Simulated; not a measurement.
# Ga_Mg in MgS (F-43m), charge 0, part 2 of 2

How does the lattice of MgS (F-43m) respond to Ga_Mg at charge 0, and which states lie at the filling edge? The model is a cell of 54 host atoms with 1 Mg taken out and 1 Ga put in.

Plane-wave PAW DFT, r2SCAN; relaxation and single points of a defect supercell.

So far: The starting structure; Geometry, r2SCAN.

## Step 2: Geometry, r2SCAN (continued)

Level of this step: plane-wave PAW DFT, r2SCAN; relaxation of all atoms of a defect supercell; PAW set soft_1.

Relaxation path:

```
step  energy less that of the first step (eV)  largest force component (eV/Å)
   1                                   0.0000                          0.6249
   2                                  -0.4236                          0.2586
   3                                  -0.4998                          0.0506
   4                                  -0.5027                          0.0174
```

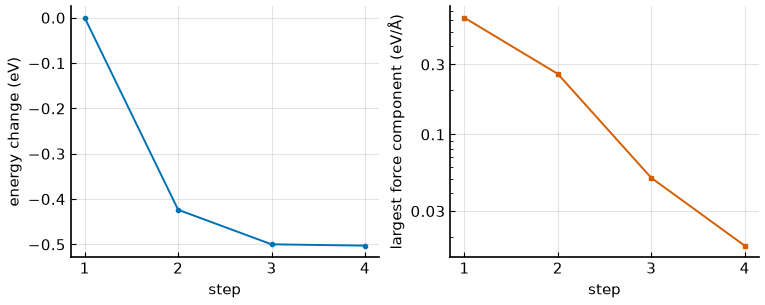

Energy and largest force along the relaxation.

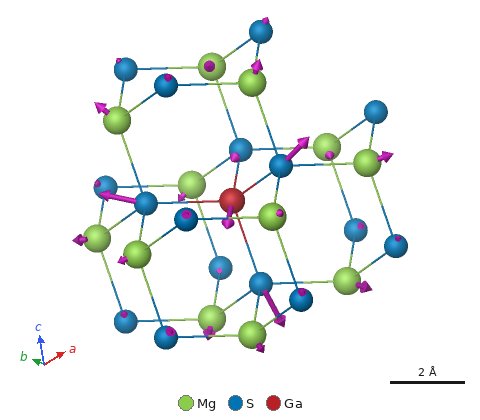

Displacements in the relaxation from the typed sites near the centre, exaggerated, the mean shift taken out; the longest in the cell stands for 0.05 Å.

The atoms that moved most (Å, from the sites as typed, ahead of the random displacement, the mean shift of all atoms taken out):

```
atom      dx      dy      dz  length
 S34  -0.023  -0.020   0.044   0.053
 S18   0.036  -0.016  -0.018   0.043
 S30  -0.015   0.034  -0.015   0.040
Ga35  -0.022  -0.025  -0.021   0.039
Mg51  -0.012   0.005   0.017   0.021
Mg13   0.016   0.001  -0.013   0.020
Mg47  -0.013   0.015   0.000   0.020
Mg21   0.001  -0.013   0.015   0.020
```

The largest force component ends at 0.0174 eV/Å, within the tolerance of 0.02 eV/Å. The energy fell by 0.50 eV, counted from the randomly displaced start.

Neighbours of Ga35 at the end:

```
atom  distance (Å)
 S36         2.477
 S30         2.480
 S18         2.480
 S34         2.487
Mg33         3.980
Mg29         3.982
Mg17         3.983
 Mg5         4.021
Mg21         4.021
Mg51         4.024
Mg47         4.026
Mg13         4.026
Mg25         4.027
Mg53         4.030
Mg31         4.033
Mg23         4.035
```

## Step 3: Levels and charges at this geometry

The relaxed structure is kept and the sampling changed to a 2×2×2 shifted mesh. This run also reports how far each state near the gap is spread, and the spin density at the nuclei.

The sampling is now a 2×2×2 shifted mesh.

The input, q0_M1.point/input.yaml:

```yaml
crystal:
  checkpoint: "../q0_M1.relax.run"
  host: checkpoint
basis:
  ecutwfc: 500
  xc_grid: 2
hamiltonian:
  xc: r2scan
  pseudopotentials: { kind: paw, paw: { folder: soft_1 } }
kpoints:
  mp_grid: { grid: [2, 2, 2], shift: [0.5, 0.5, 0.5] }
magnetization:
  spin_polarized: true
  initial_magnetization: 1
  spin_locking: { lock_magnetization: hard }
scf:
  occupations: { method: fermi_dirac, width: 0.01 }
  max_iter: 100
output:
  forces: true
  eigenvalues: true
  charged_corrections:
    epsilon: 4.14
    static_epsilon: 6.73
    defect_position: [0.333333, 0.666667, 0.666667]
  eigenstates: { localisation: true }
  populations: true
  efg: {}
  band_densities: [{ bands: [v1, v1] }, { bands: [c1, c1] }]
  write_density: true
  write_potential: true
  volumetric_format: npy
checkpoint:
  read: "../q0_M1.relax.run"
  write: "../q0_M1.point.run"
  compress: false
  write_wavefunctions: false
  write_every: 100000
```

Run with:

```
> dft run input.yaml --threads 4 --pin off --max-ram 15073MiB --backend cpu --events-out ev --progress --plain --runs-dir out
```

Numbers of over 12 decimals in the logs are rounded to 6 here.

Output:

```text
[...]
crystal.checkpoint: the structure is that of <dir>, a `relax` run, at its step 4: its result, under r2scan at a charge of 0 e; 54 atoms read, 0 with a starting moment; crystal.structure_sha256 for this input is
[...]
Crystal: 54 atoms, lattice volume = 1226.153 Å³
Basis set: ecut = 500 eV, 30923 PW (Γ), exchange–correlation on 180×180×180 points (8 copies of the dense FFT grid, shifted against one another)
Bands: 272, of which v1, the nominal top of the filled ones, is band 218 counted from 1 (217 counted from 0)
Symmetry: 1 space group operations
[...]
k-points: 4 of 8 (time reversal used)
[...]
Stability of the state it starts from, as read at its close in the collinear treatment: not read, because the mixer in use, unlike msr1, does not test its closes by its own steps (another_mixer); its run was given moments
Starting moments: Σ|m| = 1 μB on 54 of 54 sites; this step starts from the density that it was given
[...]
SCF iter  11: F=-78419.363868 eV  HF=-78419.363868 eV  |F-HF|=8.77e-9  |Δ(HF+E_count)|=   3.47e-8  Δρ=3.82e-7 (↑3.82e-7 ↓3.74e-7)  dr2=4.68e-9  dr2_τ=7.32e-11  dr2_m=3.19e-10  M=1.000 μB ∫|m|=1.221 μB  ethr=1.13e-11  ⟨swp⟩=9.0  Hψ=12864  notcnv=0
SCF 1 converged in 11 iterations: F = -78419.363868 eV  dr2 = 4.68e-9
[...]
this state was not tested for a lower state beside it, because the mixer in use, unlike msr1, does not test its closes by its own steps (another_mixer; see scf.mixing.algorithm and scf.lower_state_search)
SCF converged after 11 iterations
Magnetization: 1.0000 μB (218.0000 up, 217.0000 down)
Absolute magnetization: 1.1318 μB (∫|ρ↑−ρ↓|, with the PAW one-centre terms)
[...]
Per-site moments (μB) at R_I (Å): [(1.6243698438588503e-5, 1.010890), (0.000101439, 1.011264), (1.5635027235717315e-5, 1.011264), [... 51 left out ...]
Free energy (F): -78419.363868 eV
[...]
Internal energy: -78419.363868 eV  (E = F + TS)
E sigma→0 (E₀):  -78419.363868 eV
Fermi energy:    6.323543 (↑ 6.728763, ↓ 4.666277) eV
[...]
--- Forces (eV/Å), atoms counted from 1 ---
  atom   1  Mg     0.00438541     0.01134504     0.00866433
  atom   2  S     -0.00523313    -0.00310940    -0.00951640
  [... 15 atoms left out ...]
  atom  18  S      0.03907832    -0.10374183    -0.10066401
  [... 4 atoms left out ...]
  atom  23  Mg    -0.01554898     0.03184945    -0.01947726
  [... 5 atoms left out ...]
  atom  29  Mg     0.01367311     0.02105555     0.00981303
  atom  30  S     -0.10147332     0.04397992    -0.10230460
  atom  31  Mg    -0.00731401    -0.01777059     0.02857954
  [... 1 atom left out ...]
  atom  33  Mg     0.00709531     0.00543273     0.01128792
  atom  34  S     -0.08306145    -0.08896561     0.01888529
  atom  35  Ga     0.02664941     0.02730543     0.04534725
  atom  36  S      0.07005055     0.07777865     0.07589655
  [... 16 atoms left out ...]
  atom  53  Mg     0.03325142    -0.01160633    -0.01233371
  [... 1 atom left out ...]
  max |Σ_I F_I| component: 3.39e-2 eV/Å
--- PAW observables at the nuclei: V_zz in 10²¹ V/m², potentials from the cell's mean, atoms counted from 1 ---
  [... 34 lines on atoms farther from the defect left out ...]
  atom  18  S  V_zz =    +4.489679   η = 0.0113   by run symmetry: allowed
            electrostatic potential = -1630.256956 V   contact ρ = 19866.150872 e/Å³   contact ρ_s (e/Å³): all electrons +1.918493, valence +1.863012
  [... 8 lines on atoms farther from the defect left out ...]
  atom  23  Mg V_zz =    +0.112949   η = 0.1554   by run symmetry: allowed
[...]
atom  29  Mg V_zz =    +0.091077   η = 0.5721   by run symmetry: allowed
[...]
atom  30  S  V_zz =    +4.500913   η = 0.0106   by run symmetry: allowed
[...]
atom  31  Mg V_zz =    +0.099611   η = 0.3805   by run symmetry: allowed
[...]
atom  33  Mg V_zz =    -0.064119   η = 0.9180   by run symmetry: allowed
[...]
atom  34  S  V_zz =    +4.412927   η = 0.0085   by run symmetry: allowed
[...]
atom  35  Ga V_zz =    +0.227383   η = 0.5639   by run symmetry: allowed
[...]
atom  36  S  V_zz =    +4.675239   η = 0.0066   by run symmetry: allowed
[...]
atom  53  Mg V_zz =    +0.091811   η = 0.3671   by run symmetry: allowed
[...]
--- Band table (eV; the first three rows and the last of 8) ---
[...]
[... further k-points left out ...]
--- Löwdin populations: 54 sites ---
  site symbol       q [e]    m [muB]
     0     Mg      8.5653     0.0000
     1      S      7.3199     0.0002
  [... 15 atoms left out ...]
    17      S      6.9989     0.1200
  [... 4 atoms left out ...]
    22     Mg      8.5633     0.0019
  [... 5 atoms left out ...]
    28     Mg      8.5628     0.0015
    29      S      6.9989     0.1193
    30     Mg      8.5632     0.0019
  [... 1 atom left out ...]
    32     Mg      8.5627     0.0014
    33      S      7.0023     0.1217
    34     Ga     12.9335     0.4104
    35      S      6.9939     0.1020
  [... 16 atoms left out ...]
    52     Mg      8.5632     0.0018
  [... 1 atom left out ...]
  spilling = 0.007070 (of n_electrons = 435.000000)
--- Band densities, each state counted as filled ---
  window                                       electrons  max residual (eV)  cut levels
  bands: [v1, v1]                    1.000000 + 1.000000             3.8e-4           0
  bands: [c1, c1]                    1.000000 + 1.000000             3.5e-4           0
```

It took 7.4 min on 4 threads of Arm Neoverse V2, shared host; peak memory 8.4 GiB; 29 min of CPU time.

Reading the cycles: dr2 is the Hartree energy of the density residual (eV), the measure of convergence; HF is the Harris–Foulkes estimate of the energy, which meets the free energy F at convergence.

Under r2SCAN at a 2×2×2 shifted mesh the largest force component on this structure is 0.10 eV/Å, so it isn't at rest in these settings.

From eigenstates.tsv, first k-point; energies on the run's zero. The participation number counts the atoms that a state is spread over, of 54; bands count from 0.

```
spin  band  energy (eV)  occupation  participation  largest share on  share
down   211        2.594        1.00           30.9               S14   0.05
down   212        2.595        1.00           30.9               S36   0.06
down   213        2.672        1.00           35.2               S44   0.04
down   214        2.672        1.00           35.3               S40   0.04
down   215        2.826        1.00           35.0               S36   0.04
down   216        2.826        1.00           35.0               S36   0.04
down   217        6.499        0.00            7.6              Ga35   0.29
down   218        7.474        0.00           51.5              Ga35   0.04
down   219        7.757        0.00           49.0              Ga35   0.05
down   220        7.763        0.00           50.1              Ga35   0.04
down   221        7.765        0.00           50.1              Ga35   0.04
  up   212        2.584        1.00           30.3               S22   0.05
  up   213        2.656        1.00           35.0                S8   0.04
  up   214        2.656        1.00           35.1                S4   0.04
  up   215        2.809        1.00           34.4                S2   0.04
  up   216        2.809        1.00           34.5               S40   0.04
  up   217        5.921        1.00            6.6              Ga35   0.31
  up   218        7.432        0.00           52.6               Mg3   0.02
  up   219        7.703        0.00           41.2              Ga35   0.08
  up   220        7.719        0.00           44.7              Ga35   0.07
  up   221        7.721        0.00           44.8              Ga35   0.07
  up   222        8.136        0.00           44.5              Ga35   0.06
```

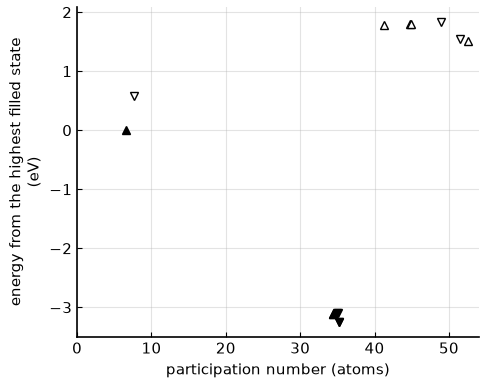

States next to the filling edge at the first k-point: energy against spread. Filled marks are occupied, open marks empty; triangles up and down are the spins.

Under r2SCAN at the first k-point of a 2×2×2 shifted mesh, the highest filled state is spin up, spread over 7 of 54 atoms, and the lowest empty one, 0.58 eV above it, is spin down, spread over 8 of 54 atoms.

Valence electrons by atom (Löwdin), nearest atoms first, with the excess over far atoms of the same element, which can also hold differences between inequivalent host sites (the log counts sites from 0):

```
atom  distance from the centre (Å)  electrons  excess
Ga35                          0.04     12.934       -
 S36                          2.44      6.994  -0.324
 S30                          2.49      6.999  -0.319
 S34                          2.50      7.002  -0.316
 S18                          2.50      6.999  -0.319
Mg53                          3.99      8.563  -0.002
Mg31                          4.00      8.563  -0.003
Mg23                          4.00      8.563  -0.002
```

The largest moments in the atoms' spheres: Ga35 0.24, S34 0.09, S18 0.09, S30 0.09, S36 0.08, S50 0.01 μB.

Contact couplings A = (2/3) μ0 ge μB gN μN ρs / (2S h), for each element's most abundant magnetic isotope:

```
atom  isotope  distance from the centre (Å)  contact spin density (e/Å³)  A (MHz)
Ga35     69Ga                          0.04                         41.1   6550.9
 S34      33S                          2.50                         1.93     98.3
 S18      33S                          2.50                         1.92     97.6
 S30      33S                          2.49                         1.92     97.5
 S36      33S                          2.44                         1.67     84.9
 S50      33S                          6.17                        0.168      8.5
 S20      33S                          6.17                        0.166      8.5
 S42      33S                          6.17                        0.164      8.3
 S32      33S                          6.16                        0.138      7.0
 S24      33S                          6.16                        0.135      6.9
```

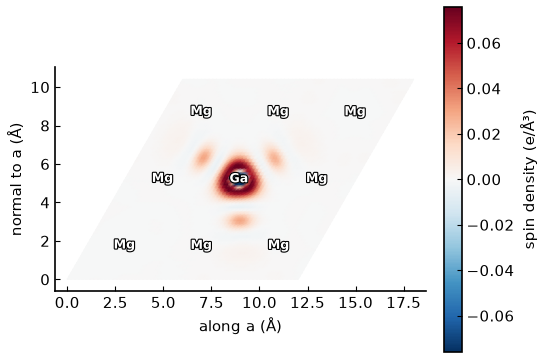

Spin density in the ac plane at fractional y = 0.667, through the centre, with atoms of Mg and Ga within 0.45 Å of it.

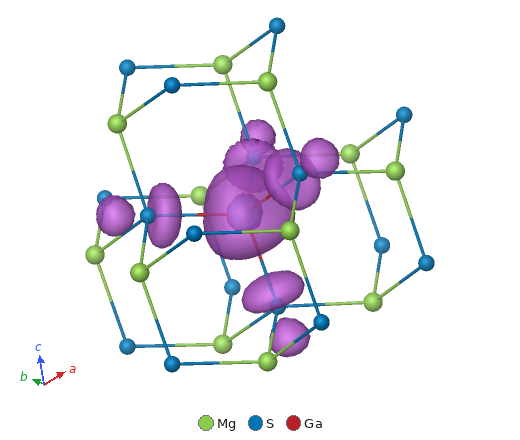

Surfaces of spin density = ±0.024 e/Å³, which hold about 50 % of the integral of its size. The two colours are the two signs. Atoms within 5.5 Å of the centre are drawn.

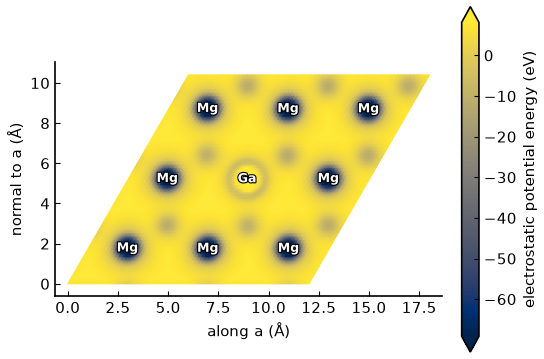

Electrostatic potential energy in the ac plane at fractional y = 0.667, through the centre, with atoms of Mg and Ga within 0.45 Å of it. With pseudopotentials it is smooth inside the atoms' cores, unlike the true potential.

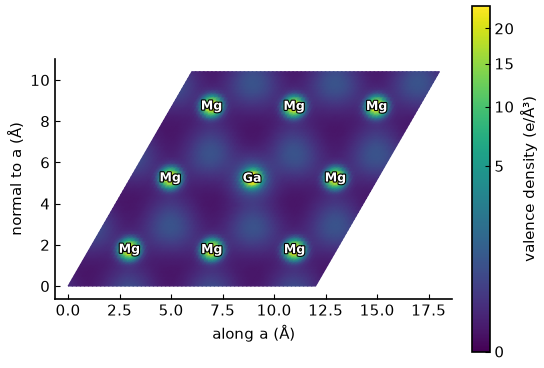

Valence density in the ac plane at fractional y = 0.667, through the centre, with atoms of Mg and Ga within 0.45 Å of it. It is the smooth field of the valence electrons, not physical close to the nuclei. The colour scale is stretched toward low values.

From the caveats of place-levels on the r2SCAN run of this state at a 2×2×2 shifted mesh, each cut to its opening words:

- charge 0 (1 μB): flagged: stability check not made

## Step 4: Results

| Property | Result |
| --- | --- |
| charge | 0 |
| total moment | 1.00 μB, locked in the input |
| energy gained in the first finished relaxation of this state as set up | 0.50 eV, from the randomly displaced start |
| largest displacement from the ideal sites | 0.05 Å |
| neighbours of Ga35 | S 2.48, S 2.48, S 2.48, S 2.49, Mg 3.98, Mg 3.98, Mg 3.98, Mg 4.02, Mg 4.02, Mg 4.02, Mg 4.03, Mg 4.03, Mg 4.03, Mg 4.03 Å |
| move of Ga35 off its site | 0.04 Å |
| highest filled state at the first k-point | spin up, spread over 7 of 54 atoms |
| lowest empty state at the first k-point | 0.58 eV above it, spin down, spread over 8 of 54 atoms |
| largest moment in an atom's sphere | 0.24 μB on Ga35 |
| largest contact hyperfine coupling | 6551 MHz (69Ga, Ga35) |

**Reading.** At charge 0 the cell relaxes by 0.50 eV from its start (a figure that depends in part on that start) in its first finished relaxation; after the last one (r2SCAN) atoms stand up to 0.05 Å from the ideal sites; at the first k-point the highest filled state is spread over 7 of 54 atoms and the lowest empty one lies 0.58 eV above it. place-levels (r2SCAN) holds charge 0 at 1 μB, and puts (+1/0) at 3.33 eV above the valence top, with a gap of 4.14 eV. The energy fell by 0.503 eV from the randomly displaced start; against the sites as typed, S34 ends farthest off, by 0.05 Å, once the mean shift is taken out. Keep in mind: r2SCAN makes the gap too small and tends to spread out bound carriers; force components of up to 0.10 eV/Å remain in a run at the final settings.

[Logs are printed without paths, hosts, clocks, repeated set-up lines and the standing remarks that a program may print on its own settings, such as how far it seeks lower states.]

[Hosts, paths, dates, database ids (printed as entryN), source tags and the programs' standing remarks are cut or masked in the printed files.]

[A defect's name tells the site on which it was built; relaxed atoms can leave that site.]

[For some hosts the program warned that the k-mesh of the response run may be too coarse for force constants and the static dielectric constant; such warnings are not shown here.]
